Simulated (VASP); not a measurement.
# Where the states of SiC lie

SiC (space group P6₃mc, No. 186), with a = 3.073 Å and c = 15.076 Å. Calculated in VASP with the PBE-D3(BJ) functional (11 × 11 × 2 k-points). The cell was relaxed with PBE-D3(BJ). Zero is the top of the valence band.

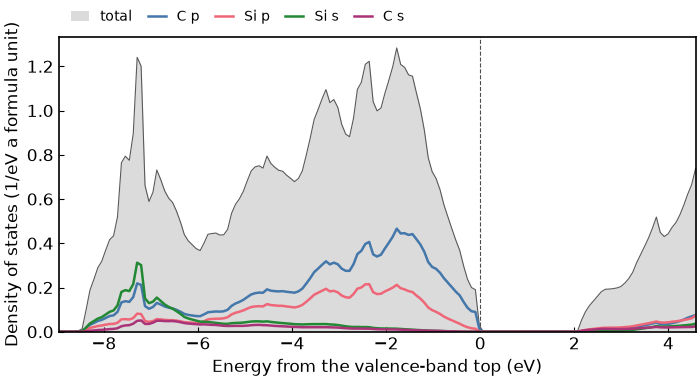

A gap of 2.08 eV parts the filled from the empty states on this mesh. A run along a band path gives 2.02 eV. The filled states reach without a break from zero down to about −8.5 eV and hold 6 electrons a formula unit. The run's other 2 electrons a formula unit lie deeper. Gaps from PBE tend to fall short of measured ones. The curves by orbital count only what lies inside spheres round the atoms.

The run (VASP, SCF and DOS, PBE+D3(BJ), SiC, 12 atoms, k-mesh 11×11×2, cutoff 520 eV) took 18 s on 8 MPI ranks of Intel Xeon Platinum 8375C at 2.90GHz (Ice Lake), shared host.
